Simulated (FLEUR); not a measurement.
# EuS: parallel and opposed starts

Does EuS prefer parallel or opposed moments?

Calculated with FLEUR MaX-R8.1; PBE with U = 6 eV on Eu f; all-electron FLAPW, Dirac cores, scalar-relativistic bands.

The database entry behind the starting cell differs from later determinations by our own check (0.1 to 0.3 % short, probably kX units), so it need not match the best structure at ambient conditions.

## Step 1: The structure

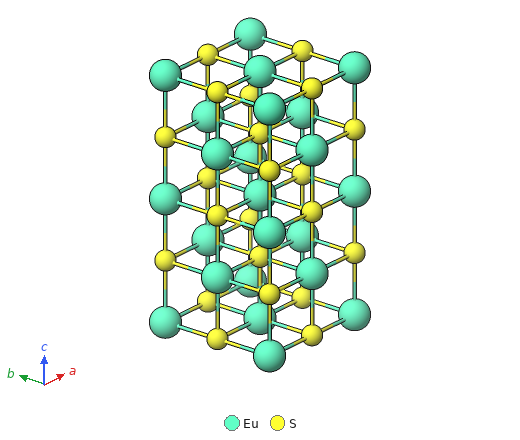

The starting structure, seen from a free direction (europium green, sulfur yellow). 1×1×2 cells are drawn. This picture shows the conventional cell, with its axes. Some periodic images of atoms are drawn too.

As a file:

```cif
data_structure
_symmetry_space_group_name_H-M 'Fm-3m'
_symmetry_Int_Tables_number 225
_cell_length_a 5.9570
_cell_length_b 5.9570
_cell_length_c 5.9570
_cell_angle_alpha 90.000
_cell_angle_beta 90.000
_cell_angle_gamma 90.000
_cell_volume 211.39
loop_
_atom_site_label
_atom_site_type_symbol
_atom_site_symmetry_multiplicity
_atom_site_Wyckoff_symbol
_atom_site_fract_x
_atom_site_fract_y
_atom_site_fract_z
_atom_site_occupancy
Eu1 Eu 4 a 0.00000 0.00000 0.00000 1
S1 S 4 b 0.50000 0.00000 0.00000 1
```

## Step 2: Run 1 (ferro +)

The parallel start comes first: it shows whether parallel moments hold. A Hubbard U acts on the open shell, since semilocal functionals spread its electrons too much.

The file n_mmp_mat seeds the f occupations with whole cubic orbitals by Hund's first rule, so that the U acts from the first pass. inpgen writes inp.xml from crystal.txt; cutoffs, mixing, functional, smearing and local orbitals are then set in the file. The k list default-1 (kpts.xml, not shown) is a Γ-centred 8×8×8 mesh; where the ranks do not divide the number of points, some are split in two of half the weight.

File inp.xml:

```
<?xml version="1.0" encoding="UTF-8" standalone="no"?>
<fleurInput fleurInputVersion="0.39">
   <comment>
      EuS
   </comment>
   <calculationSetup>
      <cutoffs Kmax="3.6" Gmax="10.8" GmaxXC="10.8" numbands="0"/>
      <scfLoop itmax="120" minDistance="0.0001" maxIterBroyd="15" imix="Anderson" alpha="0.05" precondParam="0.0" spinf="2.0" sdNocoIR="T"/>
      <coreElectrons ctail="T" frcor="F" kcrel="0" coretail_lmax="0"/>
      <xcFunctional name="pbe" relativisticCorrections="F"/>
      <magnetism jspins="2"/>
      <soc l_soc="F" theta="0.0" phi="0.0" spav="F"/>
      <expertModes spex="0" secvar="F"/>
      <geometryOptimization l_f="F" forcealpha="1.0" forcemix="BFGS" epsdisp="0.00001" epsforce="0.00001"/>
      <ldaU l_linMix="F" mixParam="0.05" spinf="1.0"/>
   </calculationSetup>
   <cell>
      <bzIntegration valenceElectrons="23.0" mode="hist" fermiSmearingEnergy="0.00183747">
         <kPointListSelection listName="default-1"/>
         <xi:include xmlns:xi="http://www.w3.org/2001/XInclude" href="kpts.xml"> </xi:include>
      </bzIntegration>
      <xi:include xmlns:xi="http://www.w3.org/2001/XInclude" href="sym.xml"> </xi:include>
      <bulkLattice scale="1.0">
         <bravaisMatrix>
            <row-1>    0.0000000000000000     5.6285492621210995     5.6285492621210995</row-1>
            <row-2>    5.6285492621210995     0.0000000000000000     5.6285492621210995</row-2>
            <row-3>    5.6285492621210995     5.6285492621210995     0.0000000000000000</row-3>
         </bravaisMatrix>
      </bulkLattice>
   </cell>
   <atomSpecies>
      <species name="Europium (7.000" element="Eu" atomicNumber="63">
         <mtSphere radius="2.8" gridPoints="925" logIncrement="0.014"/>
         <atomicCutoffs lmax="10" lnonsphr="8"/>
         <electronConfig flipSpins="F">
            <coreConfig>(1s1/2) (2s1/2) (2p1/2) (2p3/2) (3s1/2) (3p1/2) (3p3/2) (4s1/2) (3d3/2) (3d5/2) (4p1/2) (4p3/2) (4d3/2) (4d5/2)</coreConfig>
            <valenceConfig>(5s1/2) (5p1/2) (5p3/2) (6s1/2) (4f5/2) (4f7/2)</valenceConfig>
            <stateOccupation state="(4f5/2)" spinUp="3.0" spinDown="0.0"/>
            <stateOccupation state="(4f7/2)" spinUp="4.0" spinDown="0.0"/>
         </electronConfig>
         <energyParameters s="6" p="6" d="5" f="4"/>
         <ldaU l="3" U="6.0" J="0.0" l_amf="F"/>
         <lo type="SCLO" l="0" n="5" eDeriv="0"/>
         <lo type="SCLO" l="1" n="5" eDeriv="0"/>
      </species>
      <species name="Sulfur (S)" element="S" atomicNumber="16">
         <mtSphere radius="2.17" gridPoints="717" logIncrement="0.016"/>
         <atomicCutoffs lmax="8" lnonsphr="6"/>
         <electronConfig flipSpins="F">
            <coreConfig>(1s1/2) (2s1/2) (2p1/2) (2p3/2)</coreConfig>
            <valenceConfig>(3s1/2) (3p1/2) (3p3/2)</valenceConfig>
            <stateOccupation state="(3p1/2)" spinUp="0.666667" spinDown="0.666667"/>
            <stateOccupation state="(3p3/2)" spinUp="1.333333" spinDown="1.333333"/>
         </electronConfig>
         <energyParameters s="3" p="3" d="3" f="4"/>
      </species>
   </atomSpecies>
   <atomGroups>
      <atomGroup species="Europium (7.000">
         <relPos label="                   1">.0000000000 .0000000000 .0000000000</relPos>
         <force calculate="T" relaxXYZ="TTT"/>
      </atomGroup>
      <atomGroup species="Sulfur (S)">
         <relPos label="                   2">1.000/2.000 1.000/2.000 1.000/2.000</relPos>
         <force calculate="T" relaxXYZ="TTT"/>
      </atomGroup>
   </atomGroups>
   <output dos="F" band="F" slice="F">
      <bandDOS minEnergy="-.5*Htr" maxEnergy="0.5*Htr" sigma="0.015" storeEVData="T"/>
      <plotting iplot="0" polar="F">
         <plot TwoD="T" vec1="  1.0  0.0  0.0" vec2="  0.0  1.0  0.0" vec3="  0.0  0.0  1.0" zero="  0.0  0.0  0.0" file="plot"/>
      </plotting>
      <moessbauerParams electricFieldGradient="F" isomerShift="F" coreHyperfine="F" valenceHyperfine="F"/>
   </output>
</fleurInput>
```

File crystal.txt:

```
EuS
&input film=F cartesian=F /
0.00000000000  2.97850000000  2.97850000000
2.97850000000  0.00000000000  2.97850000000
2.97850000000  2.97850000000  0.00000000000
1.8897261246
1.0 1.0 1.0

2
63 0.00000000000  0.00000000000  0.00000000000 : 7.000
16 0.50000000000  0.50000000000  0.50000000000

&kpt div1=8 div2=8 div3=8 gamma=T /
```

Run with:

```
> OMP_NUM_THREADS=1 inpgen -f crystal.txt > inpgen.log  # inp.xml is then edited as shown
> OMP_NUM_THREADS=1 mpirun -n 4 fleur_MPI > fleur.log
```

Output:

```text
Welcome to FLEUR        (www.flapw.de)
      MaX-Release 8.1          (www.max-centre.eu)

 ========== k-point set info ==========
 Selected k-point list: default-1
 k-point list type: mesh
 0 x 0 x 0
 Number of k points: 32

 ------------Calculation Setup---------------------------
 Number of MPI-tasks      :            4
 Number of PE/node        :            4
 Number of OMP-threads    :            1
 k-points in parallel     :            4
 pe's per k-point         :            1
 No of k-point loops      :            8
 Eigenvalue solver        :       lapack
 Number of basis functions:          307
 Approximate size of matrices (H+S) per k-point:         0.001 GB
 --------------------------------------------------------
 Iteration:     1   Distance:       6.67980016 me/bohr^3
 Iteration:     2   Distance:       5.92568734 me/bohr^3
 Iteration:     3   Distance:       2.80276364 me/bohr^3
 Iteration:     4   Distance:       2.09151162 me/bohr^3
 Iteration:     5   Distance:       1.46524314 me/bohr^3
 Iteration:     6   Distance:       0.33279924 me/bohr^3
 Iteration:     7   Distance:       0.28893276 me/bohr^3
 Iteration:     8   Distance:       0.04978007 me/bohr^3
 Iteration:     9   Distance:       0.04133124 me/bohr^3
 Iteration:    10   Distance:       0.01321604 me/bohr^3
 Iteration:    11   Distance:       0.00472338 me/bohr^3
 Iteration:    12   Distance:       0.00218117 me/bohr^3
 Iteration:    13   Distance:       0.00074257 me/bohr^3
 Iteration:    14   Distance:       0.00050352 me/bohr^3
 Iteration:    15   Distance:       0.00006083 me/bohr^3

 ********************************************************************
 Run finished successfully
 Stop message:
   all done
 ********************************************************************

--- out.xml (last complete iteration) ---
<iteration numberForCurrentRun="   15" overallNumber="   15">
         [... left out ...]
         <bandgap value="0.7057755296" units="eV"/>
         <sumValenceSingleParticleEnergies value="-2.8580807323" units="Htr"/>
         <FermiEnergy value="0.2424019220" units="Htr"/>
         <valenceDensity>
            <mtCharges spin="1">
               <mtCharge atomType="1" total="11.0501243" s="1.0408743" p="2.9369194" d="0.1819810" f="6.8872755"/>
               <mtCharge atomType="2" total="2.2105674" s="0.7461607" p="1.4542626" d="0.0088516" f="0.0010247"/>
            </mtCharges>
            <mtCharges spin="2">
               <mtCharge atomType="1" total="4.1072628" s="1.0336812" p="2.9083629" d="0.1427197" f="0.0193268"/>
               <mtCharge atomType="2" total="2.2718963" s="0.7518589" p="1.5156210" d="0.0037508" f="0.0005307"/>
            </mtCharges>
            <spinDependentCharge spin="1" total="15.0000000" interstitial="1.7393084" mtSpheres="13.2606916"/>
            <spinDependentCharge spin="2" total="8.0000000" interstitial="1.6208408" mtSpheres="6.3791592"/>
            <totalCharge value="23.0000000000"/>
         </valenceDensity>
         [... left out ...]
         <allElectronCharges>
            <spinDependentCharge spin="1" total="43.0000000" interstitial="1.7393605" mtSpheres="41.2606395"/>
            <spinDependentCharge spin="2" total="36.0000000" interstitial="1.6208951" mtSpheres="34.3791049"/>
            <totalCharge value="78.9999999864"/>
         </allElectronCharges>
         <magneticMomentsInMTSpheres units="muBohr">
            <globalMagMoment atomType="1" vec="0.00000   0.00000   6.94286"/>
            <localMagMoment atomType="1" vec="0.00000   0.00000   6.94286"/>
            <globalMagMoment atomType="2" vec="0.00000   0.00000  -0.06133"/>
            <localMagMoment atomType="2" vec="0.00000   0.00000  -0.06133"/>
         </magneticMomentsInMTSpheres>
         <moessbauerParams unitsHFF="kG" unitsIS="e/bohr^3" unitsEFG="Htr/bohr^2">
         </moessbauerParams>
         <totalEnergy value="   -11251.8275646061" units="Htr">
            <sumOfEigenvalues value="    -6896.8162310224">
               <coreElectrons value="-6893.9581502901"/>
               <valenceElectrons value="-2.8580807323"/>
            </sumOfEigenvalues>
            <densityCoulombPotentialIntegral value="-18746.6419455665"/>
            <densityEffectivePotentialIntegral value="-19098.4523083486"/>
            <chargeDenXCDenIntegral value="-269.4597006592"/>
            <FockExchangeEnergyValence value="0.0000000000"/>
            <FockExchangeEnergyCore value="0.0000000000"/>
            <atomTypeDependentContributions atomType="1">
               <electronNucleiInteractionDifferentMTs value="13304.3698837972"/>
               <MadelungTerm value="-27.2785147973"/>
            </atomTypeDependentContributions>
            <atomTypeDependentContributions atomType="2">
               <electronNucleiInteractionDifferentMTs value="472.3434625959"/>
               <MadelungTerm value="-7.4381972700"/>
            </atomTypeDependentContributions>
            <dftUCorrection value="-0.7470899707"/>
            <tkbTimesEntropy value="0.0000001492"/>
            <freeEnergy value="-11251.8275647553"/>
            <extrapolationTo0K value="-11251.8275646807"/>
         </totalEnergy>
         <ldaUDensityMatrix>
            <densityMatrixFor spin="1" atomType="1" uIndex="1" l="3" U="6.00000000" J="0.00000000">
               (+0.98406,+0.00000) (+0.00000,+0.00000) (+0.00000,+0.00000) (+0.00000,+0.00000) (+0.00007,+0.00000) (+0.00000,+0.00000) (+0.00000,+0.00000)
               (+0.00000,+0.00000) (+0.98351,+0.00000) (+0.00000,+0.00000) (+0.00000,+0.00000) (+0.00000,+0.00000) (+0.00046,+0.00000) (+0.00000,+0.00000)
               (+0.00000,+0.00000) (+0.00000,+0.00000) (+0.98402,+0.00000) (+0.00000,+0.00000) (+0.00000,+0.00000) (+0.00000,+0.00000) (+0.00007,+0.00000)
               (+0.00000,+0.00000) (+0.00000,+0.00000) (+0.00000,+0.00000) (+0.98411,+0.00000) (+0.00000,+0.00000) (+0.00000,+0.00000) (+0.00000,+0.00000)
               (+0.00007,+0.00000) (+0.00000,+0.00000) (+0.00000,+0.00000) (+0.00000,+0.00000) (+0.98402,+0.00000) (+0.00000,+0.00000) (+0.00000,+0.00000)
               (+0.00000,+0.00000) (+0.00046,+0.00000) (+0.00000,+0.00000) (+0.00000,+0.00000) (+0.00000,+0.00000) (+0.98351,+0.00000) (+0.00000,+0.00000)
               (+0.00000,+0.00000) (+0.00000,+0.00000) (+0.00007,+0.00000) (+0.00000,+0.00000) (+0.00000,+0.00000) (+0.00000,+0.00000) (+0.98406,+0.00000)
            </densityMatrixFor>
            <densityMatrixFor spin="2" atomType="1" uIndex="1" l="3" U="6.00000000" J="0.00000000">
               (+0.00367,+0.00000) (+0.00000,+0.00000) (+0.00000,+0.00000) (+0.00000,+0.00000) (+0.00178,+0.00000) (+0.00000,+0.00000) (+0.00000,+0.00000)
               (+0.00000,+0.00000) (+0.00071,+0.00000) (+0.00000,+0.00000) (+0.00000,+0.00000) (+0.00000,+0.00000) (+0.00066,+0.00000) (+0.00000,+0.00000)
               (+0.00000,+0.00000) (+0.00000,+0.00000) (+0.00275,+0.00000) (+0.00000,+0.00000) (+0.00000,+0.00000) (+0.00000,+0.00000) (+0.00178,+0.00000)
               (+0.00000,+0.00000) (+0.00000,+0.00000) (+0.00000,+0.00000) (+0.00505,+0.00000) (+0.00000,+0.00000) (+0.00000,+0.00000) (+0.00000,+0.00000)
               (+0.00178,+0.00000) (+0.00000,+0.00000) (+0.00000,+0.00000) (+0.00000,+0.00000) (+0.00275,+0.00000) (+0.00000,+0.00000) (+0.00000,+0.00000)
               (+0.00000,+0.00000) (+0.00066,+0.00000) (+0.00000,+0.00000) (+0.00000,+0.00000) (+0.00000,+0.00000) (+0.00071,+0.00000) (+0.00000,+0.00000)
               (+0.00000,+0.00000) (+0.00000,+0.00000) (+0.00178,+0.00000) (+0.00000,+0.00000) (+0.00000,+0.00000) (+0.00000,+0.00000) (+0.00367,+0.00000)
            </densityMatrixFor>
         </ldaUDensityMatrix>
         <ldaUDensityMatrixConvergence>
            <distance spin="1" distance="0.000001"/>
            <distance spin="2" distance="0.000000"/>
         </ldaUDensityMatrixConvergence>
         <densityConvergence units="me/bohr^3">
            <chargeDensity spin="1" distance="0.0000310611"/>
            <chargeDensity spin="2" distance="0.0000313552"/>
            <overallChargeDensity distance="0.0000608313"/>
            <spinDensity distance="0.0000139798"/>
         </densityConvergence>
      </iteration>
```

The job ended after 15 s (4 MPI ranks of Intel Xeon Platinum 8488C (Sapphire Rapids), shared host; peak memory 0.26 GiB).

Spin moment in the muffin-tin sphere by atom:

```tsv
atom	spin moment in the muffin-tin sphere (μB)
Eu1	6.94
S2	-0.06
```

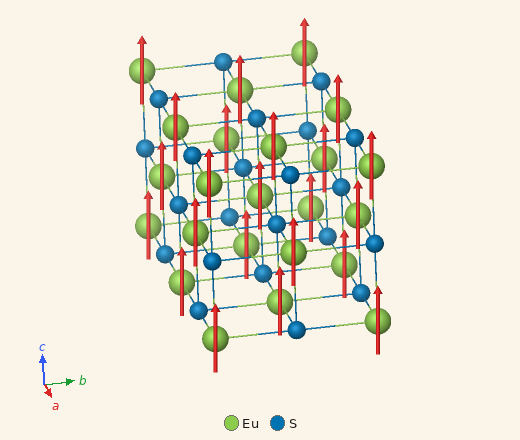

Spin moment in the muffin-tin sphere as arrows, the longest 6.94 μB. Up and down stand for the sign. Arrows give size and sign along the axis of quantisation, drawn up and down the page. 2×1×1 conventional cells are drawn. Some periodic images of atoms are drawn too.

Numbers from this step:

```
free energy                                                       : -306177.8258 eV
program's band gap on this mesh (in a metal only a level spacing) : 0.7058 eV
magnetization                                                     : 7 μB
final state                                                       : ferromagnetic, with opposed induced moments
```

After 15 cycles the largest moment stands at 6.94 μB.

[end of part 1 of 3]

[Logs and program files are shortened in this print: banners, set-up blocks, solver, clock and traceback lines can be left out without a mark of their own.]

[Logs are printed without paths, hosts, clocks, repeated set-up lines and the standing remarks that a program may print on its own settings, such as how far it seeks lower states.]

[Hosts, paths, dates, database ids (printed as entryN), source tags and the programs' standing remarks are cut or masked in the printed files.]

[Where a cell is said to come from a database of computed structures, the database is the Materials Project.]
